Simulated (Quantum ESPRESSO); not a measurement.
# IrO2: valence-band photoemission, part 14 of 22

Aim: the valence spectrum of IrO2 from He I to hard X-rays, and which orbitals make each feature.

From the literature, measured:
- Band energy, d-band center of the valence band photoemission spectrum relative to the Fermi level: -2.78 eV (valence band photoemission, background-corrected; rutile Ir oxide reference; Centroid computed from the measured valence band spectrum; occupied states only, includes O 2p contribution, depends on background and integration range). “Sub-10-nm-sized Au@AuxIr1−x metal-core/alloy-shell nanoparticles as highly durable catalysts for acidic water splitting”, 2024, pmc:10914371.
- Spin–orbit splitting, Ir 4f core level splitting (4f5/2 - 4f7/2), approximate: 3 eV (XPS, monochromatic Al K-alpha; sintered polycrystalline pellet, fractured in vacuum; core-level 4f splitting from peak positions, not a valence band splitting). “Anomalies in the electronic structure of a 5d transition metal oxide, IrO2”, 2021, arxiv:2109.12330.

Quantum ESPRESSO 7.5; DFT, PBE, plane waves, ultrasoft GBRV pseudopotentials, scalar-relativistic (the session's first sound run).

So far. Step 11 (With a Hubbard U: bands): Of the bands kept, 4 cross the Fermi level on this path, both spins counted. Step 12 (With LDA: self-consistent run): The run ends at a pressure of -10.34 GPa, with forces up to 0.18 eV/Å.

### Step 14. Projected DOS and spectra

Level of this step: DFT, LDA, plane waves, ultrasoft GBRV pseudopotentials, scalar-relativistic (Quantum ESPRESSO).

projwfc.x splits the states by atom and shell, which the spectra need, since each shell has its own cross section.

Contents of projwfc.in:

```
&projwfc
  prefix = 'pes'
  outdir = './tmp'
  filpdos = 'pes'
  ngauss = 0
  degauss = 0.00735
  DeltaE = 0.05
  Emin = -16.32
  Emax = 25.68
/
```

The run is started by

```
> OMP_NUM_THREADS=1 mpirun -n 4 projwfc.x -nk 4 -in projwfc.in > projwfc.out
```

The log of the run:

```text
[banner, memory and clock lines left out]
Program PROJWFC v.7.5 starts

          URL

     ./tmp/pes.save/

     IMPORTANT: XC functional enforced from input :
     Exchange-correlation= PZ
                           (   1   1   0   0   0   0   0)
     Any further DFT definition will be discarded
     Please, verify this is what you really want

     G-vector sticks info

     Check: negative core charge=   -0.000002

     negative rho (up, down):  3.033E-01 3.033E-01

     Gaussian broadening (read from input): ngauss,degauss=   0    0.007350

     Calling projwave ....

  Problem Sizes
  natomwfc =           40
  nbnd     =           44
  nkstot   =          294
  npwx     =         1868
  nkb      =           94

     Atomic states used for projection
     (read from pseudopotential files):

     state #   1: atom   1 (Ir ), wfc  1 (l=1 m= 1)
     state #   2: atom   1 (Ir ), wfc  1 (l=1 m= 2)
     state #   3: atom   1 (Ir ), wfc  1 (l=1 m= 3)
     state #   4: atom   1 (Ir ), wfc  2 (l=2 m= 1)
     state #   5: atom   1 (Ir ), wfc  2 (l=2 m= 2)
     state #   6: atom   1 (Ir ), wfc  2 (l=2 m= 3)
     state #   7: atom   1 (Ir ), wfc  2 (l=2 m= 4)
     state #   8: atom   1 (Ir ), wfc  2 (l=2 m= 5)
     state #   9: atom   1 (Ir ), wfc  3 (l=0 m= 1)
     state #  10: atom   1 (Ir ), wfc  4 (l=1 m= 1)
     state #  11: atom   1 (Ir ), wfc  4 (l=1 m= 2)
     state #  12: atom   1 (Ir ), wfc  4 (l=1 m= 3)
     state #  13: atom   2 (Ir1), wfc  1 (l=1 m= 1)
     state #  14: atom   2 (Ir1), wfc  1 (l=1 m= 2)
     state #  15: atom   2 (Ir1), wfc  1 (l=1 m= 3)
     state #  16: atom   2 (Ir1), wfc  2 (l=2 m= 1)
     state #  17: atom   2 (Ir1), wfc  2 (l=2 m= 2)
     state #  18: atom   2 (Ir1), wfc  2 (l=2 m= 3)
     state #  19: atom   2 (Ir1), wfc  2 (l=2 m= 4)
     state #  20: atom   2 (Ir1), wfc  2 (l=2 m= 5)
     state #  21: atom   2 (Ir1), wfc  3 (l=0 m= 1)
     state #  22: atom   2 (Ir1), wfc  4 (l=1 m= 1)
     state #  23: atom   2 (Ir1), wfc  4 (l=1 m= 2)
     state #  24: atom   2 (Ir1), wfc  4 (l=1 m= 3)
     state #  25: atom   3 (O  ), wfc  1 (l=0 m= 1)
     state #  26: atom   3 (O  ), wfc  2 (l=1 m= 1)
     state #  27: atom   3 (O  ), wfc  2 (l=1 m= 2)
     state #  28: atom   3 (O  ), wfc  2 (l=1 m= 3)
     state #  29: atom   4 (O  ), wfc  1 (l=0 m= 1)
     state #  30: atom   4 (O  ), wfc  2 (l=1 m= 1)
     state #  31: atom   4 (O  ), wfc  2 (l=1 m= 2)
     state #  32: atom   4 (O  ), wfc  2 (l=1 m= 3)
     state #  33: atom   5 (O  ), wfc  1 (l=0 m= 1)
     state #  34: atom   5 (O  ), wfc  2 (l=1 m= 1)
     state #  35: atom   5 (O  ), wfc  2 (l=1 m= 2)
     state #  36: atom   5 (O  ), wfc  2 (l=1 m= 3)
     state #  37: atom   6 (O  ), wfc  1 (l=0 m= 1)
     state #  38: atom   6 (O  ), wfc  2 (l=1 m= 1)
     state #  39: atom   6 (O  ), wfc  2 (l=1 m= 2)
     state #  40: atom   6 (O  ), wfc  2 (l=1 m= 3)

 k =   0.0000000000  0.0000000000  0.0000000000
==== e(   1) =   -36.69378 eV ====
     psi = 0.487*[#  14]+0.487*[#  15]+0.004*[#   2]+0.004*[#   3]+0.002*[#  31]
          +0.002*[#  32]+0.002*[#  39]+0.002*[#  40]+0.002*[#  11]+0.002*[#  12]
          +0.002*[#  29]+0.002*[#  37]
    |psi|^2 = 1.000
==== e(   2) =   -36.69343 eV ====
     psi = 0.487*[#   2]+0.487*[#   3]+0.004*[#  14]+0.004*[#  15]+0.002*[#  27]
          +0.002*[#  28]+0.002*[#  35]+0.002*[#  36]+0.002*[#  23]+0.002*[#  24]
          +0.002*[#  25]+0.002*[#  33]
    |psi|^2 = 1.000
==== e(   3) =   -36.56689 eV ====
     psi = 0.497*[#  13]+0.474*[#   1]+0.008*[#  22]+0.007*[#  10]+0.004*[#  26]
          +0.004*[#  34]+0.003*[#  30]+0.003*[#  38]
    |psi|^2 = 1.000
==== e(   4) =   -36.55032 eV ====
     psi = 0.499*[#   1]+0.477*[#  13]+0.010*[#  10]+0.009*[#  22]+0.001*[#  30]
          +0.001*[#  38]+0.001*[#  26]+0.001*[#  34]
    |psi|^2 = 1.000
==== e(   5) =   -36.43310 eV ====
     psi = 0.490*[#  14]+0.490*[#  15]+0.003*[#   2]+0.003*[#   3]+0.002*[#  11]
          +0.002*[#  12]+0.002*[#  25]+0.002*[#  33]
    |psi|^2 = 1.000
==== e(   6) =   -36.43278 eV ====
     psi = 0.490*[#   2]+0.490*[#   3]+0.003*[#  14]+0.003*[#  15]+0.002*[#  23]
          +0.002*[#  24]+0.002*[#  29]+0.002*[#  37]
    |psi|^2 = 1.000
==== e(   7) =    -7.28022 eV ====
     psi = 0.177*[#   9]+0.177*[#  21]+0.159*[#  29]+0.159*[#  37]+0.159*[#  25]
          +0.159*[#  33]+0.003*[#   4]+0.003*[#  16]
    |psi|^2 = 0.997
==== e(   8) =    -6.01394 eV ====
     psi = 0.188*[#  25]+0.188*[#  33]+0.188*[#  29]+0.188*[#  37]+0.057*[#   4]
          +0.057*[#  16]+0.054*[#   8]+0.054*[#  20]+0.011*[#   9]+0.011*[#  21]

    |psi|^2 = 0.999
==== e(   9) =    -4.88708 eV ====
     psi = 0.414*[#  29]+0.414*[#  37]+0.047*[#  11]+0.047*[#  12]+0.034*[#  23]
          +0.034*[#  24]+0.002*[#   2]+0.002*[#   3]+0.002*[#  14]+0.002*[#  15]

    |psi|^2 = 0.998
==== e(  10) =    -4.88650 eV ====
     psi = 0.414*[#  25]+0.414*[#  33]+0.047*[#  23]+0.047*[#  24]+0.034*[#  11]
          +0.034*[#  12]+0.002*[#  14]+0.002*[#  15]+0.002*[#   2]+0.002*[#   3]

    |psi|^2 = 0.998
==== e(  11) =     3.76407 eV ====
     psi = 0.086*[#  20]+0.085*[#   8]+0.080*[#  31]+0.080*[#  32]+0.080*[#  39]
          +0.080*[#  40]+0.080*[#  27]+0.080*[#  28]+0.080*[#  35]+0.080*[#  36]
          +0.052*[#   9]+0.052*[#  21]+0.039*[#   4]+0.039*[#  16]+0.001*[#  25]
          +0.001*[#  29]+0.001*[#  33]+0.001*[#  37]
    |psi|^2 = 0.998
==== e(  12) =     4.00616 eV ====
     psi = 0.193*[#  16]+0.192*[#   4]+0.062*[#  27]+0.062*[#  28]+0.062*[#  35]
          +0.062*[#  36]+0.062*[#  31]+0.062*[#  32]+0.062*[#  39]+0.062*[#  40]
          +0.057*[#   8]+0.057*[#  20]
    |psi|^2 = 0.998
==== e(  13) =     5.64471 eV ====
     psi = 0.256*[#  30]+0.256*[#  38]+0.220*[#   5]+0.220*[#   6]+0.024*[#  17]
          +0.024*[#  18]
    |psi|^2 = 0.999
==== e(  14) =     5.64491 eV ====
     psi = 0.256*[#  26]+0.256*[#  34]+0.220*[#  17]+0.220*[#  18]+0.024*[#   5]
          +0.024*[#   6]
    |psi|^2 = 0.999
==== e(  15) =     5.69864 eV ====
     psi = 0.227*[#   7]+0.227*[#  19]+0.068*[#  27]+0.068*[#  28]+0.068*[#  31]
          +0.068*[#  32]+0.068*[#  35]+0.068*[#  36]+0.068*[#  39]+0.068*[#  40]

    |psi|^2 = 0.997
==== e(  16) =     8.47672 eV ====
     psi = 0.229*[#  30]+0.229*[#  38]+0.229*[#  26]+0.229*[#  34]+0.038*[#  10]
          +0.038*[#  22]+0.003*[#   1]+0.003*[#  13]
    |psi|^2 = 0.998
[...]
+0.094*[#  28]+0.094*[#  35]+0.094*[#  36]+0.046*[#  23]+0.046*[#  24]
          +0.004*[#  29]+0.004*[#  37]+0.003*[#  14]+0.003*[#  15]+0.001*[#  11]
          +0.001*[#  12]
[...]
+0.094*[#  32]+0.094*[#  39]+0.094*[#  40]+0.046*[#  11]+0.046*[#  12]
[...]
+0.002*[#  11]+0.002*[#  12]
[...]
+0.002*[#  23]+0.002*[#  24]
[...]
+0.019*[#   5]+0.019*[#   6]+0.002*[#  30]+0.002*[#  38]
[...]
+0.019*[#  17]+0.019*[#  18]+0.002*[#  26]+0.002*[#  34]
[...]
+0.003*[#   9]+0.003*[#  21]
[...]
+0.004*[#  37]+0.004*[#  38]+0.003*[#  10]+0.003*[#  22]
[...]
+0.024*[#  39]+0.024*[#  40]+0.001*[#  23]+0.001*[#  24]
[...]
+0.024*[#  35]+0.024*[#  36]+0.001*[#  11]+0.001*[#  12]
[...]
+0.005*[#  39]+0.005*[#  40]
[...]
+0.002*[#  24]
[...]
+0.002*[#  12]
[...]
+0.001*[#  39]+0.001*[#  40]
[...]
psi = 0.003*[#   9]+0.003*[#  21]
[...]
+0.001*[#  25]+0.001*[#  29]+0.001*[#  33]+0.001*[#  37]
[...]
psi = 0.013*[#   7]+0.013*[#  19]
[...]
+0.006*[#  13]
[...]
+0.003*[#  15]
[...]
k =   0.0000000000  0.0000000000  0.2377160767
[...]
+0.001*[#  22]
[...]
+0.006*[#  22]
[...]
+0.002*[#  38]
[...]
+0.002*[#  39]+0.002*[#  40]+0.001*[#   1]+0.001*[#  13]
[...]
+0.006*[#  34]+0.006*[#  38]+0.005*[#  10]+0.005*[#  22]
[...]
+0.004*[#  24]
[...]
+0.001*[#  26]+0.001*[#  30]+0.001*[#  34]+0.001*[#  38]
[...]
+0.019*[#  26]+0.019*[#  30]+0.019*[#  34]+0.019*[#  38]
[...]
psi = 0.004*[#   9]+0.005*[#  21]
[...]
psi = 0.011*[#   7]+0.011*[#  19]
[...]
k =   0.0000000000  0.0000000000  0.3565741151
[...]
psi = 0.509*[#   1]+0.477*[#  13]+0.002*[#   9]+0.002*[#  21]
[...]
+0.002*[#   1]+0.002*[#  13]+0.001*[#   9]+0.001*[#  21]
[...]
+0.005*[#  34]+0.005*[#  38]+0.003*[#  10]+0.003*[#  22]
[...]
psi = 0.009*[#  21]+0.009*[#   9]
[...]
psi = 0.001*[#  10]+0.001*[#  22]
[...]
psi = 0.009*[#   7]+0.009*[#  19]
[...]
k =   0.0000000000  0.0000000000  0.4754321535
[...]
psi = 0.002*[#  10]+0.002*[#  22]+0.001*[#   9]
[...]
psi = 0.006*[#   7]+0.006*[#  19]
[...]
k =   0.0000000000  0.0000000000  0.5942901919
[...]
psi = 0.003*[#  10]+0.002*[#  22]+0.001*[#   9]
[...]
psi = 0.007*[#  22]+0.006*[#  10]
[...]
psi = 0.004*[#   7]+0.004*[#  19]
[...]
k =   0.0000000000  0.0000000000 -0.7131482302
[...]
psi = 0.007*[#  10]
[...]
psi = 0.007*[#  22]
[...]
k =   0.0000000000  0.1250000000  0.0000000000
[...]
psi = 0.003*[#   9]+0.003*[#  21]
[...]
|p
[... cut ...]
*[#  32]+0.007*[#  39]+0.007*[#  40]+0.004*[#  25]+0.004*[#  33]
[...]
psi = 0.449*[#  17]+0.449*[#  18]+0.050*[#   5]+0.050*[#   6]
[...]
psi = 0.006*[#   9]
[...]
psi = 0.004*[#  23]+0.004*[#  24]
[...]
+0.001*[#  33]
[...]
+0.003*[#   3]
[...]
+0.002*[#   1]
[...]
psi = 0.002*[#   5]+0.002*[#   6]
[...]
k =  -0.3750000000  0.3750000000 -0.1188580384
[...]
+0.001*[#  29]+0.001*[#  37]
[...]
+0.001*[#  25]+0.001*[#  33]
[...]
+0.002*[#  15]+0.002*[#   2]+0.002*[#   3]
[...]
+0.003*[#  14]+0.003*[#  15]
[...]
+0.002*[#  29]+0.002*[#  37]
[...]
+0.002*[#  34]+0.002*[#  39]+0.002*[#  40]
[...]
+0.004*[#  40]+0.004*[#  23]+0.004*[#  24]+0.002*[#   7]
[...]
+0.002*[#  10]+0.001*[#  30]+0.001*[#  38]
[...]
+0.002*[#   3]+0.002*[#  23]+0.002*[#  24]+0.001*[#  21]
[...]
+0.002*[#  23]+0.002*[#  24]
[...]
+0.001*[#  18]
[...]
+0.002*[#  11]+0.002*[#  12]
[...]
+0.001*[#   6]
[...]
+0.002*[#  17]+0.002*[#  18]+0.002*[#  21]+0.001*[#  13]
[...]
+0.013*[#  12]+0.003*[#  29]+0.003*[#  37]
[...]
+0.003*[#   7]
[...]
+0.002*[#  11]+0.002*[#  12]+0.002*[#  29]+0.002*[#  37]
[...]
+0.004*[#  17]+0.004*[#  18]+0.002*[#  23]+0.002*[#  24]
[...]
+0.002*[#  23]+0.002*[#  24]+0.002*[#  11]+0.002*[#  12]
[...]
+0.002*[#  22]
[...]
+0.001*[#  23]+0.001*[#  24]+0.001*[#  30]+0.001*[#  38]
[...]
+0.001*[#  11]+0.001*[#  12]
[...]
psi = 0.226*[#   5]+0.226*[#   6]+0.225*[#  30]+0.225*[#  38]+0.023*[#  17]
[...]
+0.001*[#  28]+0.001*[#  35]+0.001*[#  36]
[...]
psi = 0.114*[#  23]+0.114*[#  24]+0.096*[#   9]+0.066*[#  25]+0.066*[#  33]
[...]
+0.004*[#  18]
[...]
psi = 0.218*[#  11]+0.218*[#  12]+0.097*[#  23]+0.097*[#  24]+0.074*[#  29]
[...]
+0.004*[#  40]+0.003*[#   5]+0.003*[#   6]
[...]
psi = 0.399*[#  21]+0.082*[#  23]+0.082*[#  24]+0.041*[#  25]+0.041*[#  33]
[...]
+0.003*[#  26]+0.003*[#  34]+0.002*[#  10]+0.001*[#  16]
    |psi|^2 = 0.948
==== e(  36) =    23.57578 eV ====
     psi = 0.467*[#   9]+0.070*[#  23]+0.070*[#  24]+0.035*[#  11]+0.035*[#  12]
[...]
+0.005*[#   4]+0.004*[#   8]+0.005*[#  10]+0.001*[#  26]+0.001*[#  30]
          +0.001*[#  34]+0.001*[#  38]
    |psi|^2 = 0.951
==== e(  37) =    24.31782 eV ====
     psi = 0.002*[#  22]
    |psi|^2 = 0.006
==== e(  38) =    24.32479 eV ====
     psi = 0.006*[#   9]+0.002*[#  10]
    |psi|^2 = 0.014
==== e(  39) =    25.77005 eV ====
     psi = 0.008*[#  23]+0.008*[#  24]+0.004*[#  11]+0.004*[#  12]
    |psi|^2 = 0.029
==== e(  40) =    25.93035 eV ====
     psi = 0.016*[#  11]+0.016*[#  12]+0.013*[#  23]+0.013*[#  24]+0.010*[#  22]
          +0.008*[#  10]+0.002*[#  26]+0.002*[#  34]+0.001*[#  17]+0.001*[#  18]
          +0.001*[#  21]+0.001*[#  25]+0.001*[#  33]
    |psi|^2 = 0.091
==== e(  41) =    27.70973 eV ====
     psi = 0.205*[#  11]+0.205*[#  12]+0.150*[#  21]+0.073*[#  23]+0.073*[#  24]
          +0.030*[#   9]+0.031*[#  10]+0.010*[#  27]+0.010*[#  28]+0.010*[#  35]
          +0.010*[#  36]+0.005*[#  31]+0.005*[#  32]+0.005*[#  39]+0.005*[#  40]
          +0.002*[#   2]+0.002*[#   3]+0.002*[#  14]+0.002*[#  15]+0.001*[#   4]
          +0.001*[#  22]+0.001*[#  25]+0.001*[#  26]+0.001*[#  33]+0.001*[#  34]

    |psi|^2 = 0.846
==== e(  42) =    28.70637 eV ====
     psi = 0.240*[#  23]+0.240*[#  24]+0.152*[#  11]+0.152*[#  12]+0.007*[#  31]
          +0.007*[#  32]+0.007*[#  39]+0.007*[#  40]+0.003*[#  14]+0.003*[#  15]
          +0.003*[#   2]+0.003*[#   3]+0.003*[#  27]+0.003*[#  28]+0.003*[#  35]
          +0.003*[#  36]+0.001*[#  30]+0.001*[#  38]
    |psi|^2 = 0.837
==== e(  43) =    30.32608 eV ====
     psi = 0.603*[#  22]+0.046*[#  1
```

Wall time 3.7 s (4 MPI ranks of Arm Neoverse V2, shared host).

This step gave:

```yaml
share_of_occupied_states_in_no_projected_shell: 0.0022 of the occupied states in the window
dos_at_the_fermi_level: 2.569 states/eV/cell
```

The DOS has structure finer than the step of the table below, so its rows give means over 2 eV, whole bins alone (the curve runs from -22.6 to 12.0 eV). Peaks (eV: height): total -19.0: 10.3, -8.0: 12.2, -1.7: 9.53, 10.7: 18.5; O 2p -8.5: 2.95, -8.0: 6.80, -5.7: 4.04, -5.3: 4.06; Ir 5d -8.0: 4.8, -1.7: 7.82, -0.2: 1.84, 3.5: 1.81; Ir 6p -19.0: 1.42, 8.6: 1.04, 9.1: 1.61, 11.6: 0.980; Ir 6s 9.8: 0.764, 10.4: 1.17, 10.8: 1.29, 11.2: 1.07.

Table of DOS by E, zero at the Fermi level; means over each step; values in states/eV/cell:

```
E (eV)  total     O 2p   Ir 5d    Ir 6p    Ir 6s     O 2s
   -20   3.12   0.0111   0.292    0.392    0.154     2.27
   -18  0.875  0.00105  0.0507    0.133  0.00163    0.687
   -16      0        0       0        0        0        0
   -14      0        0       0        0        0        0
   -12      0        0       0        0        0        0
   -10  0.570    0.333   0.192  0.00825   0.0311  0.00530
    -8   4.07     2.38    1.39    0.140    0.122   0.0289
    -6   3.93     2.66   0.952    0.159   0.0712   0.0684
    -4   3.25     2.45   0.659   0.0826   0.0178   0.0244
    -2   3.99    0.940    2.93   0.0382   0.0475   0.0205
     0   2.19    0.891    1.23   0.0390  0.00605   0.0138
     2   1.83    0.426    1.06   0.0392   0.0143    0.250
     4   2.16    0.894    1.07   0.0449   0.0271   0.0962
     6  0.326   0.0720  0.0394   0.0745   0.0656   0.0700
     8   1.17    0.198  0.0283    0.566    0.146    0.184
    10   4.20    0.272  0.0234    0.911    0.693    0.133
```

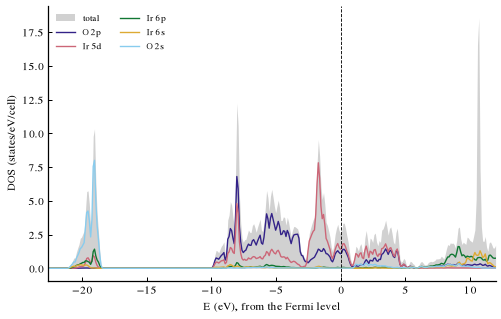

DOS against E.

(Part 14 of 22 ends here.)

[Logs are printed without paths, hosts, clocks, repeated set-up lines and the standing remarks that a program may print on its own settings, such as how far it seeks lower states.]

[Hosts, paths, dates, database ids (printed as entryN), source tags and the programs' standing remarks are cut or masked in the printed files.]

[Maps of the electrostatic potential energy from the unnamed code leave out the sawtooth potential of an applied field or a dipole correction, so their vacuum need not be flat; work functions include it.]

[Peak lists hold at most the 14 tallest peaks of each spectrum; further lines can be left out.]
